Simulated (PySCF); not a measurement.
# One shape, several levels: BeH2 (SMILES [H][Be][H])

Wanted: a comparison of 6 runs (B2PLYP/def2-SVP, M06-2X/def2-SVP, PBE0/def2-SVP, wB97X-V/def2-SVP, NEVPT2(2,2)/def2-SVP, NEVPT2(6,6)/def2-SVP) of BeH2. Input form: a Python script.

The calculation is run with PySCF 2.14.0.

### 1 Starting point

BeH2 has 3 atoms, charge 0, and is taken as a singlet. As SMILES, `[H][Be][H]`. The shape comes from GFN2-xTB, which is rough for such elements, and wasn't checked as a minimum.

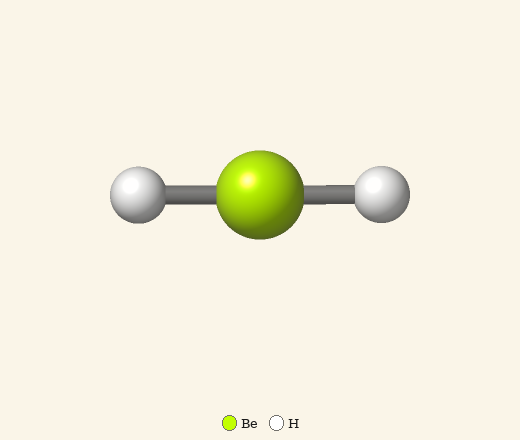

The structure, seen from a chosen angle (beryllium green, hydrogen white).

### 2 A single-point energy at B2PLYP/def2-SVP (run 1)

File calc.py:

```python
# BeH2
from pyscf import gto, dft, mp

molecule = gto.M(
    atom='''
Be    -0.001587    -0.000907    -0.000057
H     -0.034355    -0.043029     2.417186
H      0.035961     0.043936    -2.417149
''',
    verbose=3,
    spin=0,
    unit='bohr',
    basis='def2-svp',
    max_memory=1860,
)

mf = dft.RKS(molecule)
mf.xc = '0.53*HF + 0.47*B88, 0.73*LYP'
mf.grids.level = 5
mf.conv_tol = 1e-10
mf.kernel()
if not mf.converged:
    mf = mf.newton().run(mf.mo_coeff, mf.mo_occ)

pt = mp.MP2(mf).run()
e_tot = mf.e_tot + 0.27 * pt.e_corr
print('PT2 part  %.8f' % (0.27 * pt.e_corr))
print('Final energy', e_tot)
```

Launch:

```console
OMP_NUM_THREADS=1 python calc.py
```

Output:

```text
converged SCF energy = -15.8474654786205
E(RMP2) = -15.9013965530588  E_corr = -0.0539310744382865
E(SCS-RMP2) = -15.9112933595884  E_corr = -0.0638278809678861
PT2 part  -0.01456139
Final energy -15.862026868718852
```

Wall time 1.4 s (1 thread of Arm Neoverse V1, shared host); peak memory 0.17 GiB.

### 3 The energy at M06-2X/def2-SVP (run 2)

File input.xyz:

```xyz
3
BeH2
Be    -0.000840    -0.000480    -0.000030
H     -0.018180    -0.022770     1.279120
H      0.019030     0.023250    -1.279100
```

File job.py:

```python
from pyscf import gto, dft

molecule = gto.Mole()
molecule.atom = 'input.xyz'
molecule.basis = 'def2-svp'
molecule.max_memory = 1860
molecule.verbose = 4
molecule.build()

mf = dft.RKS(molecule, xc='m06-2x')
mf.grids.level = 5
mf.conv_tol = 1e-10
mf.kernel()
if not mf.converged:
    mf = mf.newton().run(mf.mo_coeff, mf.mo_occ)

e_tot = mf.e_tot
print('Final energy', e_tot)
```

Launch:

```console
OMP_NUM_THREADS=1 python job.py
```

Output:

```text
PySCF version 2.14.0

[INPUT] num. atoms = 3
[INPUT] num. electrons = 6
[INPUT] charge = 0
[INPUT] spin (= nelec alpha-beta = 2S) = 0
[INPUT] symmetry False subgroup None
[INPUT] Mole.unit = angstrom
[INPUT] Symbol           X                Y                Z      unit          X                Y                Z       unit  Magmom
[INPUT]  1 Be    -0.000840000000  -0.000480000000  -0.000030000000 AA   -0.001587369945  -0.000907068540  -0.000056691784 Bohr   0.0
[INPUT]  2 H     -0.018180000000  -0.022770000000   1.279120000000 AA   -0.034355220945  -0.043029063856   2.417186480454 Bohr   0.0
[INPUT]  3 H      0.019030000000   0.023250000000  -1.279100000000 AA    0.035961488150   0.043936132396  -2.417148685931 Bohr   0.0

nuclear repulsion = 3.5155697576692
number of shells = 11
number of NR pGTOs = 33
number of NR cGTOs = 19
basis = def2-svp
ecp = {}

******** <class 'pyscf.dft.rks.RKS'> ********
method = RKS
initial guess = minao
damping factor = 0
level_shift factor = 0
DIIS = <class 'pyscf.scf.diis.CDIIS'>
diis_start_cycle = 1
diis_space = 8
diis_damp = 0
SCF conv_tol = 1e-10
SCF conv_tol_grad = None
SCF max_cycles = 50
direct_scf = True
direct_scf_tol = 1e-13
XC library pyscf.dft.libxc version 7.0.0
    S. Lehtola, C. Steigemann, M. J.T. Oliveira, and M. A.L. Marques.,  SoftwareX 7, 1–5 (2018)
XC functionals = m06-2x
    Y. Zhao and D. G. Truhlar.,  Theor. Chem. Acc. 120, 215 (2008)
    Y. Zhao and D. G. Truhlar.,  Theor. Chem. Acc. 120, 215 (2008)
radial grids:
    Treutler-Ahlrichs [JCP 102, 346 (1995); DOI:10.1063/1.469408] (M4) radial grids

becke partition: Becke, JCP 88, 2547 (1988); DOI:10.1063/1.454033
pruning grids: <function nwchem_prune>
grids dens level: 5
symmetrized grids: False
atomic radii adjust function: <function treutler_atomic_radii_adjust>
small_rho_cutoff = 0
Set gradient conv threshold to 1e-05
Initial guess from minao.
tot grids = 89200
init E= -15.7219412850363
  HOMO = -0.355867195127468  LUMO = -0.0321782029375249  gap/eV = 8.80803
cycle= 1 E= -15.8745632800224  delta_E= -0.153  |g|= 0.0902  |ddm|= 1.43
  HOMO = -0.370351859526605  LUMO = -0.00244388103725678  gap/eV = 10.01129
cycle= 2 E= -15.8786898932259  delta_E= -0.00413  |g|= 0.0101  |ddm|= 0.201
  HOMO = -0.375694715463057  LUMO = -0.00310734769416852  gap/eV = 10.13862
cycle= 3 E= -15.8787709778776  delta_E= -8.11e-05  |g|= 0.00133  |ddm|= 0.0388
  HOMO = -0.375398544813907  LUMO = -0.00358692089150281  gap/eV = 10.11751
cycle= 4 E= -15.8787719060717  delta_E= -9.28e-07  |g|= 5.83e-05  |ddm|= 0.00396
  HOMO = -0.375459398868826  LUMO = -0.00361662495163998  gap/eV = 10.11836
cycle= 5 E= -15.8787719078271  delta_E= -1.76e-09  |g|= 1.93e-06  |ddm|= 0.000224
  HOMO = -0.375458183945083  LUMO = -0.0036149708958039  gap/eV = 10.11837
cycle= 6 E= -15.8787719078305  delta_E= -3.38e-12  |g|= 1.84e-07  |ddm|= 8.13e-06
  HOMO = -0.375458267523145  LUMO = -0.00361506133387528  gap/eV = 10.11837
Extra cycle  E= -15.8787719078306  delta_E= -7.82e-14  |g|= 3.5e-08  |ddm|= 7.1e-07
converged SCF energy = -15.8787719078306
Final energy -15.878771907830565
```

Run time: 1.7 s. Hardware: 1 thread of Arm Neoverse V1, shared host; peak memory 0.18 GiB.

Runs 3 to 5 aren't shown in full; the table further down has their settings and results.

### 4 A single-point energy at NEVPT2(6,6)/def2-SVP (run 6)

File start.xyz:

```xyz
3
BeH2
Be    -0.000840    -0.000480    -0.000030
H     -0.018180    -0.022770     1.279120
H      0.019030     0.023250    -1.279100
```

File run.py:

```python
# BeH2
import numpy
from pyscf import gto, scf, mp, mcscf, mrpt

molecule = gto.M(
    atom='start.xyz',
    verbose=3,
    spin=0,
    max_memory=1860,
    basis='def2-svp',
)

mf = scf.RHF(molecule)
mf.conv_tol = 1e-10
mf.kernel()
if not mf.converged:
    mf = mf.newton().run(mf.mo_coeff, mf.mo_occ)

pt = mp.MP2(scf.addons.convert_to_uhf(mf)).run()
noons, natorbs = mcscf.addons.make_natural_orbitals(pt)
print('natural occupations', numpy.round(noons[:40], 4))
cas = mcscf.CASSCF(mf, 6, 6)
cas.fix_spin_(ss=0.0)
cas.natorb = True
cas.kernel(natorbs)
e_pt2 = mrpt.NEVPT(cas).kernel()
e_tot = cas.e_tot + e_pt2
print('Final energy', e_tot)
```

Launch:

```console
OMP_NUM_THREADS=1 python run.py
```

Output:

```text
converged SCF energy = -15.7515355385793
E(UMP2) = -15.7961406618812  E_corr = -0.0446051233018346
E(SCS-UMP2) = -15.8043441617341  E_corr = -0.052808623154798
natural occupations [1.9999e+00 1.9826e+00 1.9817e+00 9.3000e-03 5.1000e-03 4.2000e-03
 4.1000e-03 4.1000e-03 3.8000e-03 1.8000e-03 1.8000e-03 6.0000e-04
 6.0000e-04 3.0000e-04 2.0000e-04 1.0000e-04 0.0000e+00 0.0000e+00
 0.0000e+00]
CASSCF energy = -15.7787603122047
CASCI E = -15.7787603122047  E(CI) = -19.2943300698739  S^2 = 0.0000000
Sr    (-1)',   E = -0.00512601873490
Si    (+1)',   E = -0.00000000000000
Sijrs (0)  ,   E = 0.00000000000000
Sijr  (+1) ,   E = -0.00000000000000
Srsi  (-1) ,   E = -0.00000000000000
Srs   (-2) ,   E = -0.01477337996195
Sij   (+2) ,   E = 0.00000000000000
Sir   (0)' ,   E = -0.00000000000000
Nevpt2 Energy = -0.019899398696850
Final energy -15.798659710901571
```

Wall time 1.2 s (1 thread of Arm Neoverse V1, shared host); peak memory 0.12 GiB.

### 5 All runs side by side

| run | level | frozen core orbitals | nlc grid | integration grid | energy (Eh) | dipole moment (D) of the reference | HOMO energy (eV) | LUMO energy (eV) | wall time |
| --- | --- | --- | --- | --- | --- | --- | --- | --- | --- |
| 1 | B2PLYP/def2-SVP | 0 | – | 5 | -15.862027 | 0.00 | -10.26 | 0.27 | 1.4 s |
| 2 | M06-2X/def2-SVP | – | – | 5 | -15.878772 | 0.00 | -10.22 | -0.10 | 1.7 s |
| 3 | PBE0/def2-SVP | – | – | 5 | -15.853194 | 0.00 | -8.94 | -0.73 | 1.3 s |
| 4 | wB97X-V/def2-SVP | – | 1 | 5 | -15.885121 | 0.00 | -11.50 | 1.21 | 4.8 s |
| 5 | NEVPT2(2,2)/def2-SVP | 0 | – | – | -15.797451 | 0.01 | -12.41 | 1.91 | 0.91 s |
| 6 | NEVPT2(6,6)/def2-SVP | 0 | – | – | -15.798660 | 0.01 | -12.41 | 1.91 | 1.2 s |

### 6 Results

| quantity | value |
| --- | --- |
| run 6: total energy | -15.79866 Eh |
| run 6: dipole moment (Hartree–Fock density) | 0.01 D |
| run 6: HOMO energy (Hartree–Fock orbitals) | -12.41 eV |
| run 6: LUMO energy (Hartree–Fock orbitals) | 1.91 eV |
| run 6: HOMO–LUMO gap (Hartree–Fock orbitals) | 14.32 eV |

What this shows: Among the runs that give it from their own density at one geometry, the HOMO–LUMO gap runs from 8.21 eV (PBE0/def2-SVP) to 12.71 eV (wB97X-V/def2-SVP). Totals of different functionals can't be ranked against each other. All runs together took 11 s, the longest 4.8 s.
